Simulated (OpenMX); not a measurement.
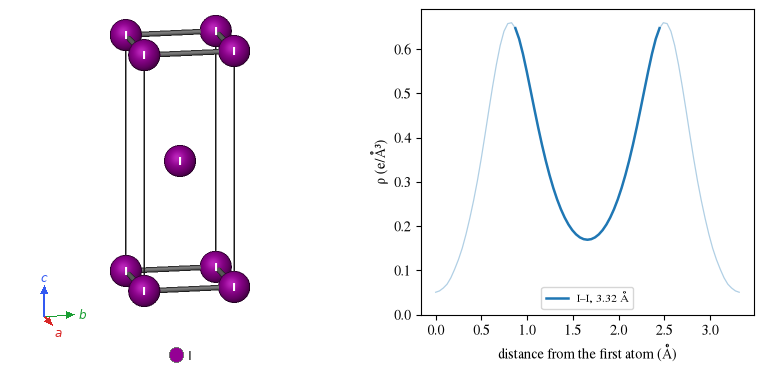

Figure. I. Valence pseudo-density along straight lines between neighbouring atoms. Thin, pale parts lie inside the atomic spheres. The structure is drawn too.

Space group I4/mmm; a structure from a database of computed crystals, not necessarily the ambient phase; computed pressure about −3 GPa in this cell.

The calculation used OpenMX Kohn-Sham DFT of a periodic cell, LDA, OpenMX 2013 LDA set in OpenMX.

In a pseudopotential calculation such maps are meaningful between the atoms, not at the nuclei.

> What can be read from the curves?

I–I (3.32 Å): the density is about 0.17 e/Å³ at the midpoint.

The OpenMX run behind this needed 15 s (wall time) on one thread of Arm Neoverse V2. Launch command: `openmx I.dat -nt 1 > I.std`. The host was shared, so the time is rough.
